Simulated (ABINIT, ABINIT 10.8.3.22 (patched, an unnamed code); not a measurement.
# BaTe (Fm-3m): G0W0 on several meshes in ABINIT

Wanted: mesh dependence and cost of G0W0 for BaTe (Fm-3m).

Program: ABINIT 10.8.3.22 (patched build). Level of theory: PBE and many-body steps on it, plane waves. Results are calculated unless marked as measured.

The database entry behind the starting cell differs from later determinations by our own check (about 0.2 % short), so it need not match the best structure at ambient conditions.

## Step 1: The structure

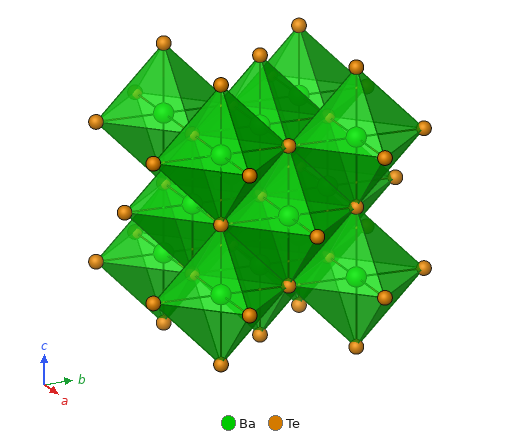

The starting structure, seen from a free direction (barium green, tellurium orange). This picture shows the conventional cell, with its axes. Some periodic images of atoms are drawn too.

The cell and positions come from the Crystallography Open Database and are kept as given unless a step says otherwise. Spin-orbit coupling is left out unless a step names it.

## Step 2: Empty states on the mesh, 2×2×2 mesh, 165 bands

This step: ABINIT 10.8.3.22 (patched build); DFT, PBE, plane waves, norm-conserving pseudopotentials.

The sums over transitions need many empty states on a uniform mesh; this step solves for them.

The input, run.abi:

```
acell 3*1.0 Angstrom
rprim 
  -0.000000000000 3.493000000000 3.493000000000
  3.493000000000 -0.000000000000 3.493000000000
  3.493000000000 3.493000000000 -0.000000000000
ntypat 2
znucl 56 52
natom 2
typat 1 2
xred 
  0.000000000000 0.000000000000 0.000000000000
  0.500000000000 0.500000000000 0.500000000000
pp_dirpath "pseudos"
pseudos "Ba.upf, Te.upf"
ecut 34
ngkpt 2 2 2
nshiftk 1
shiftk 0 0 0
kptopt 1
chksymbreak 0
iscf -2
irdden 1
istwfk *1
nband 165
nbdbuf 14
tolwfr 1e-09
nstep 60
prtvol 0
indata_prefix "in"
outdata_prefix "out"
tmpdata_prefix "tmp"
```

Started as:

```sh
abinit run.abi > log
```

Numbers of over 12 decimals in the logs are rounded to 6 here.

Log:

```text
.Version 10.8.3.22 of ABINIT. v10.8.2 released Aug 2026.

 Symmetries : space group Fm -3 m (#225); Bravais cF (face-center cubic)
[... echo of the input left out ...]
== DATASET  1 ==================================================================
-   mpi_nproc: 1, omp_nthreads: -1 (-1 if OMP is not activated)

--- !DatasetInfo
iteration_state: {dtset: 1, }
dimensions: {natom: 2, nkpt: 3, mband: 165, nsppol: 1, nspinor: 1, nspden: 1, mpw: 5577, }
cutoff_energies: {ecut:  34.0, pawecutdg:  -1.0, }
[...]
2.69094    2.69112    2.69112    2.70736    2.71669    2.71669    2.71669    2.77439
   2.77439    2.77439    2.83749    2.85781    2.85781    2.85781    2.87756    2.87756
   2.87756    2.92362    2.92363    2.92720    2.95408
 prteigrs : prtvol=0 or 1, do not print more k-points.

== END DATASET(S) ==============================================================
================================================================================

 -outvars: echo values of variables after computation  --------
            nband         165
             nkpt           3
          spgroup         225
 [... the other variables as echoed above ...]

 Calculation completed.
```

The job ended after 87 s (1 MPI rank of Arm Neoverse V1, shared host; peak memory 0.12 GiB).

Numbers from this step:

* gap: 1.541 eV
* k of the valence top: 0, 0, 0
* k of the conduction bottom: 0.5, 0.5, 0
* least direct gap: 1.914 eV
* k points computed: 3
* lowest point of the top converged band, above the valence top: 70.2889 eV

On this mesh the gap is 1.541 eV.

The density comes from a self-consistent run that is not shown.

## Step 3: Screening, 2×2×2 mesh, 69 bands, screening to 114.3 eV

The RPA dielectric matrix is built and inverted for each q.

This step: RPA screening on PBE, plane waves, norm-conserving pseudopotentials.

run.abi: that of step 2 with these lines changed.

```diff
@@ -20,10 +20,11 @@
 chksymbreak 0
-iscf -2
-irdden 1
 istwfk *1
-nband 165
-nbdbuf 14
-tolwfr 1e-09
-nstep 60
-prtvol 0
+occopt 1
+irdwfk 1
+optdriver 3
+nband 69
+ecuteps 4.2
+inclvkb 2
+awtr 1
+symchi 1
 indata_prefix "in"
```

Started as:

```sh
abinit run.abi > log
```

Log:

```text
.Version 10.8.3.22 of ABINIT. v10.8.2 released Aug 2026.

 Symmetries : space group Fm -3 m (#225); Bravais cF (face-center cubic)
[... echo of the input left out ...]
== DATASET  1 ==================================================================
-   mpi_nproc: 1, omp_nthreads: -1 (-1 if OMP is not activated)

--- !DatasetInfo
iteration_state: {dtset: 1, }
dimensions: {natom: 2, nkpt: 3, mband: 69, nsppol: 1, nspinor: 1, nspden: 1, mpw: 5577, }
cutoff_energies: {ecut:  34.0, pawecutdg:  -1.0, }
electrons: {nelect:   2.60000000E+01, charge:   0.00000000E+00, occopt:   1.00000000E+00, tsmear:   1.00000000E-02, }

 SCREENING: Calculation of the susceptibility and dielectric matrices

 Based on a program developped by R.W. Godby, V. Olevano, G. Onida, and L. Reining.
 Incorporated in ABINIT by V. Olevano, G.-M. Rignanese, and M. Torrent.
.Using double precision arithmetic ; gwpc =  8

[... cell and pseudopotentials left out ...]
--------------------------------------------------------------------------------

 ==== K-mesh for the wavefunctions ====
 Number of points in the irreducible wedge :     3
[... list of points left out ...]
 Together with 48 symmetry operations and time-reversal symmetry
 yields     8 points in the full Brillouin Zone.

 ==== Q-mesh for the screening function ====
 Number of points in the irreducible wedge :     3
[... list of points left out ...]
 Together with 48 symmetry operations and time-reversal symmetry
 yields     8 points in the full Brillouin Zone.

 setmesh: FFT mesh size selected  =    36x   36x   36
          total number of points  =        46656

 vcoul_init : cutoff-mode = AUXILIARY_FUNCTION
 q-points for optical limit:   1
     1)      0.000010    0.000020    0.000030

- screening: taking advantage of time-reversal symmetry
- Maximum band index for partially occupied states nbvw = 13
- Remaining bands to be divided among processors   nbcw = 56
- Number of bands treated by each node ~56

 Number of electrons calculated from density =   26.0000; Expected =   26.0000
 average of density, n =  0.045201
 r_s =    1.7415
 omega_plasma =   20.5084 [eV]

 calculating chi0 at frequencies [eV] :
  1    0.000000E+00    0.000000E+00
  2    0.000000E+00    2.050837E+01

--------------------------------------------------------------------------------
  q-point number  1        q = ( 0.000000, 0.000000, 0.000000) [r.l.u.]
--------------------------------------------------------------------------------
[... chi0 elements left out ...]
 For q-point:  0.000010 0.000020 0.000030
  dielectric constant =  11.4463
  dielectric constant without local fields =  13.8443

  Average fulfillment of the sum rule on Im[epsilon] for q-point    1 :     58.53  [%]
[... wings left out ...]
  q-point number  2        q = ( 0.500000, 0.000000, 0.000000) [r.l.u.]
--------------------------------------------------------------------------------
[... chi0 elements left out ...]
  Average fulfillment of the sum rule on Im[epsilon] for q-point    2 :     67.51  [%]

 [... 1 further q-points ...]
```

The job ended after 12 s (1 MPI rank; peak memory 0.25 GiB).

Numbers from this step:

```yaml
eps_infinity_with_local_fields_on_this_mesh_along_the_program_s_q_direction: 11.45
the_same_without_local_fields: 13.84
plasma_frequency: 20.51 eV
plane_waves_in_the_screening_matrix: 259
```

Local fields lower ε∞ by 17 %. On a Γ-centred mesh this coarse the value itself is usually too large, while a short band sum pulls it down.

## Step 4: 2×2×2

The self-energy is evaluated for the states that the input lists, and the levels follow from it, in one-shot runs by the linearised quasiparticle equation.

This step: G0W0 on PBE, plane waves, norm-conserving pseudopotentials.

run.abi: that of step 3 with these lines changed.

```diff
@@ -23,8 +23,17 @@
 irdwfk 1
-optdriver 3
+optdriver 4
 nband 69
+gwcalctyp 0
+ecutsigx 34
+symsigma 1
+nkptgw 2
+kptgw 
+  0.0000000000 0.0000000000 0.0000000000
+  0.5000000000 0.5000000000 0.0000000000
+bdgw 
+  11 17
+  12 15
 ecuteps 4.2
-inclvkb 2
-awtr 1
-symchi 1
+irdscr 1
+ppmodel 1
 indata_prefix "in"
```

Started as:

```sh
abinit run.abi > log
```

Log:

```text
.Version 10.8.3.22 of ABINIT. v10.8.2 released Aug 2026.

 Symmetries : space group Fm -3 m (#225); Bravais cF (face-center cubic)
[... echo of the input left out ...]
== DATASET  1 ==================================================================
-   mpi_nproc: 1, omp_nthreads: -1 (-1 if OMP is not activated)

--- !DatasetInfo
iteration_state: {dtset: 1, }
dimensions: {natom: 2, nkpt: 3, mband: 69, nsppol: 1, nspinor: 1, nspden: 1, mpw: 5577, }
cutoff_energies: {ecut:  34.0, pawecutdg:  -1.0, }
electrons: {nelect:   2.60000000E+01, charge:   0.00000000E+00, occopt:   1.00000000E+00, tsmear:   1.00000000E-02, }

 SIGMA: Calculation of the GW corrections

 Based on a program developped by R.W. Godby, V. Olevano, G. Onida, and L. Reining.
 Incorporated in ABINIT by V. Olevano, G.-M. Rignanese, and M. Torrent.
.Using double precision arithmetic ; gwpc =  8

[... cell and pseudopotentials left out ...]
--------------------------------------------------------------------------------

 ==== K-mesh for the wavefunctions ====
 Number of points in the irreducible wedge :     3
[... list of points left out ...]
 Together with 48 symmetry operations and time-reversal symmetry
 yields     8 points in the full Brillouin Zone.

 ==== Q-mesh for screening function ====
 Number of points in the irreducible wedge :     3
[... list of points left out ...]
 Together with 48 symmetry operations and time-reversal symmetry
 yields     8 points in the full Brillouin Zone.

 vcoul_init : cutoff-mode = AUXILIARY_FUNCTION
 q-points for optical limit:   1
     1)      0.000010    0.000020    0.000030
 setmesh: FFT mesh size selected  =    50x   50x   50
          total number of points  =       125000

 Number of electrons calculated from density =   26.0000; Expected =   26.0000
 average of density, n =  0.045201
 r_s =    1.7415
 omega_plasma =   20.5084 [eV]

 === KS Band Gaps ===
  >>>> For spin  1
   Minimum direct gap =   1.9141 [eV], located at k-point      :   0.5000  0.5000  0.0000
   Fundamental gap    =   1.5408 [eV], Top of valence bands at :   0.0000  0.0000  0.0000
                                       Bottom of conduction at :   0.5000  0.5000  0.0000
 SIGMA fundamental parameters:
 PLASMON POLE MODEL  1
 number of plane-waves for SigmaX                 5577
 number of plane-waves for SigmaC and W            259
 number of plane-waves for wavefunctions          5577
 number of bands                                    69
 number of independent spin polarizations            1
 number of spinorial components                      1
 number of k-points in IBZ                           3
 number of q-points in IBZ                           3
 number of symmetry operations                      48
 number of k-points in BZ                            8
 number of q-points in BZ                            8
 number of frequencies for dSigma/dE                 9
 frequency step for dSigma/dE [eV]                0.25
 number of omega for Sigma on real axis              0
 max omega for Sigma on real axis  [eV]           0.00
 zcut for avoiding poles [eV]                     0.10

 EPSILON^-1 parameters (SCR file):
 dimension of the eps^-1 matrix on file            259
 dimension of the eps^-1 matrix used               259
 number of plane-waves for wavefunctions          5577
 number of bands                                    69
 number of q-points in IBZ                           3
 number of frequencies                               2
 number of real frequencies                          1
 number of imag frequencies                          1

 matrix elements of self-energy operator (all in [eV])

 Perturbative Calculation

--- !SelfEnergy_ee
iteration_state: {dtset: 1, }
kpoint     : [   0.000,    0.000,    0.000, ]
spin       : 1
KS_gap     :    2.952
QP_gap     :    4.024
Delta_QP_KS:    1.073
data: !SigmaeeData |
     Band     E0 <VxcDFT>   SigX SigC(E0)      Z dSigC/dE  Sig(E)    E-E0       E
       11   3.636 -11.650 -14.560   2.083   0.798  -0.253 -12.310  -0.660   2.975
       12   3.636 -11.650 -14.560   2.083   0.798  -0.253 -12.310  -0.660   2.975
       13   3.636 -11.650 -14.560   2.083   0.798  -0.253 -12.310  -0.660   2.975
       14   6.588  -8.112  -4.136  -3.474   0.821  -0.218  -7.700   0.412   7.000
       15   6.594  -8.447  -4.047  -3.553   0.813  -0.230  -7.759   0.688   7.282
       16   6.594  -8.447  -4.047  -3.553   0.813  -0.230  -7.759   0.688   7.282
       17   6.594  -8.447  -4.047  -3.553   0.813  -0.230  -7.759   0.688   7.282

--- !SelfEnergy_ee
iteration_state: {dtset: 1, }
kpoint     : [   0.500,    0.500,    0.000, ]
spin       : 1
KS_gap     :    1.914
QP_gap     :    3.040
Delta_QP_KS:    1.126
data: !SigmaeeData |
     Band     E0 <VxcDFT>   SigX SigC(E0)      Z dSigC/dE  Sig(E)    E-E0       E
       12   3.263 -11.355 -14.238   2.054   0.797  -0.255 -12.016  -0.661   2.602
       13   3.263 -11.355 -14.238   2.054   0.797  -0.255 -12.016  -0.661   2.602
       14   5.177  -7.544  -3.643  -3.331   0.817  -0.224  -7.079   0.465   5.641
       15   8.114 -10.441  -5.557  -3.566   0.812  -0.232  -9.371   1.070   9.184

== END DATASET(S) ==============================================================
================================================================================

 -outvars: echo values of variables after computation  --------
           etotal      0.0000000000E+00
            nband          69
             nkpt           3
          spgroup         225
 [... the other variables as echoed above ...]

 Calculation completed.
```

Elapsed: 13 s, on 1 MPI rank; peak memory 0.28 GiB.

This step gave:

```
G0W0 gap on the points computed              : 2.666 eV
starting gap on the mesh                     : 1.541 eV
k of the valence top                         : 0, 0, 0
k of the conduction bottom                   : 0.5, 0.5, 0
Z at the valence top                         : 0.798
Z at the conduction bottom                   : 0.817
least direct G0W0 gap on the computed points : 3.039 eV
```

The gap on the mesh goes from 1.54 eV to 2.67 eV, a correction of +1.13 eV.

## Step 5: Empty states on the mesh, 4×4×4 mesh, 75 bands

This step: DFT, PBE, plane waves, norm-conserving pseudopotentials.

run.abi: that of step 4 with these lines changed.

```diff
@@ -15,3 +15,3 @@
 ecut 34
-ngkpt 2 2 2
+ngkpt 4 4 4
 nshiftk 1
@@ -20,20 +20,10 @@
 chksymbreak 0
+iscf -2
+irdden 1
 istwfk *1
-occopt 1
-irdwfk 1
-optdriver 4
-nband 69
-gwcalctyp 0
-ecutsigx 34
-symsigma 1
-nkptgw 2
-kptgw 
-  0.0000000000 0.0000000000 0.0000000000
-  0.5000000000 0.5000000000 0.0000000000
-bdgw 
-  11 17
-  12 15
-ecuteps 4.2
-irdscr 1
-ppmodel 1
+nband 75
+nbdbuf 6
+tolwfr 1e-09
+nstep 60
+prtvol 0
 indata_prefix "in"
```

Started as:

```sh
abinit run.abi > log
```

Log:

```text
.Version 10.8.3.22 of ABINIT. v10.8.2 released Aug 2026.

 Symmetries : space group Fm -3 m (#225); Bravais cF (face-center cubic)
[... echo of the input left out ...]
== DATASET  1 ==================================================================
-   mpi_nproc: 1, omp_nthreads: -1 (-1 if OMP is not activated)

--- !DatasetInfo
iteration_state: {dtset: 1, }
dimensions: {natom: 2, nkpt: 8, mband: 75, nsppol: 1, nspinor: 1, nspden: 1, mpw: 5577, }
cutoff_energies: {ecut:  34.0, pawecutdg:  -1.0, }
[...]
1.22117    1.22117    1.25812    1.25812    1.25812    1.28131    1.28131    1.32114
   1.43847    1.43847    1.43847    1.50426    1.50426    1.64837    1.64837    1.64837
   1.71590    1.78131    1.78342
 prteigrs : prtvol=0 or 1, do not print more k-points.

== END DATASET(S) ==============================================================
================================================================================

 -outvars: echo values of variables after computation  --------
            nband          75
             nkpt           8
          spgroup         225
 [... the other variables as echoed above ...]

 Calculation completed.
```

Run time: 71 s. Hardware: 1 MPI rank; peak memory 0.12 GiB.

This step gave:

* gap: 1.541 eV
* k of the valence top: 0, 0, 0
* k of the conduction bottom: 0.5, 0.5, 0
* least direct gap: 1.914 eV
* k points computed: 8
* lowest point of the top converged band, above the valence top: 36.95 eV

On this mesh the gap is 1.541 eV.

## Step 6: Screening, 4×4×4 mesh, 69 bands, screening to 114.3 eV

This step: RPA screening on PBE, plane waves, norm-conserving pseudopotentials.

run.abi: that of step 5 with these lines changed.

```diff
@@ -20,10 +20,11 @@
 chksymbreak 0
-iscf -2
-irdden 1
 istwfk *1
-nband 75
-nbdbuf 6
-tolwfr 1e-09
-nstep 60
-prtvol 0
+occopt 1
+irdwfk 1
+optdriver 3
+nband 69
+ecuteps 4.2
+inclvkb 2
+awtr 1
+symchi 1
 indata_prefix "in"
```

Started as:

```sh
abinit run.abi > log
```

Log:

```text
.Version 10.8.3.22 of ABINIT. v10.8.2 released Aug 2026.

 Symmetries : space group Fm -3 m (#225); Bravais cF (face-center cubic)
[... echo of the input left out ...]
== DATASET  1 ==================================================================
-   mpi_nproc: 1, omp_nthreads: -1 (-1 if OMP is not activated)

--- !DatasetInfo
iteration_state: {dtset: 1, }
dimensions: {natom: 2, nkpt: 8, mband: 69, nsppol: 1, nspinor: 1, nspden: 1, mpw: 5577, }
cutoff_energies: {ecut:  34.0, pawecutdg:  -1.0, }
electrons: {nelect:   2.60000000E+01, charge:   0.00000000E+00, occopt:   1.00000000E+00, tsmear:   1.00000000E-02, }

 SCREENING: Calculation of the susceptibility and dielectric matrices

 Based on a program developped by R.W. Godby, V. Olevano, G. Onida, and L. Reining.
 Incorporated in ABINIT by V. Olevano, G.-M. Rignanese, and M. Torrent.
.Using double precision arithmetic ; gwpc =  8

[... cell and pseudopotentials left out ...]
--------------------------------------------------------------------------------

 ==== K-mesh for the wavefunctions ====
 Number of points in the irreducible wedge :     8
[... list of points left out ...]
 Together with 48 symmetry operations and time-reversal symmetry
 yields    64 points in the full Brillouin Zone.

 ==== Q-mesh for the screening function ====
 Number of points in the irreducible wedge :     8
[... list of points left out ...]
 Together with 48 symmetry operations and time-reversal symmetry
 yields    64 points in the full Brillouin Zone.

 setmesh: FFT mesh size selected  =    36x   36x   36
          total number of points  =        46656

 vcoul_init : cutoff-mode = AUXILIARY_FUNCTION
 q-points for optical limit:   1
     1)      0.000010    0.000020    0.000030

- screening: taking advantage of time-reversal symmetry
- Maximum band index for partially occupied states nbvw = 13
- Remaining bands to be divided among processors   nbcw = 56
- Number of bands treated by each node ~56

 Number of electrons calculated from density =   26.0000; Expected =   26.0000
 average of density, n =  0.045201
 r_s =    1.7415
 omega_plasma =   20.5084 [eV]

 calculating chi0 at frequencies [eV] :
  1    0.000000E+00    0.000000E+00
  2    0.000000E+00    2.050837E+01

--------------------------------------------------------------------------------
  q-point number  1        q = ( 0.000000, 0.000000, 0.000000) [r.l.u.]
--------------------------------------------------------------------------------
[... chi0 elements left out ...]
 For q-point:  0.000010 0.000020 0.000030
  dielectric constant =   6.1638
  dielectric constant without local fields =   7.3065

  Average fulfillment of the sum rule on Im[epsilon] for q-point    1 :     58.74  [%]
[... wings left out ...]
  q-point number  2        q = ( 0.250000, 0.000000, 0.000000) [r.l.u.]
--------------------------------------------------------------------------------
[... chi0 elements left out ...]
  Average fulfillment of the sum rule on Im[epsilon] for q-point    2 :     73.68  [%]

 [... 6 further q-points ...]
```

Wall time 1.7 min (1 MPI rank); peak memory 0.53 GiB.

Numbers from this step:

| Item | Value |
| --- | --- |
| ε∞ with local fields, on this mesh, along the program's q direction | 6.164 |
| the same without local fields | 7.306 |
| plasma frequency | 20.51 eV |
| plane waves in the screening matrix | 259 |

[end of part 1 of 2]

[Paths, hosts, dates, memory and timing lines, banners, echoed tables and standing remarks are left out of the program output.]

[Logs are printed without paths, hosts, clocks, repeated set-up lines and the standing remarks that a program may print on its own settings, such as how far it seeks lower states.]

[Runs of the session that timed out or met a known fault of the program may be left out.]

[Hosts, paths, dates, database ids (printed as entryN), source tags and the programs' standing remarks are cut or masked in the printed files.]

[G0W0 gaps are taken among the corrected bands and points alone; a level outside them can change the order at an edge.]

[Where the unnamed code stands beside ABINIT at settings called matched, ABINIT's density can come from a denser mesh and the files from another edition; pairs whose starting gaps differed by over 0.03 eV were left out, so agreement reads better than it is.]
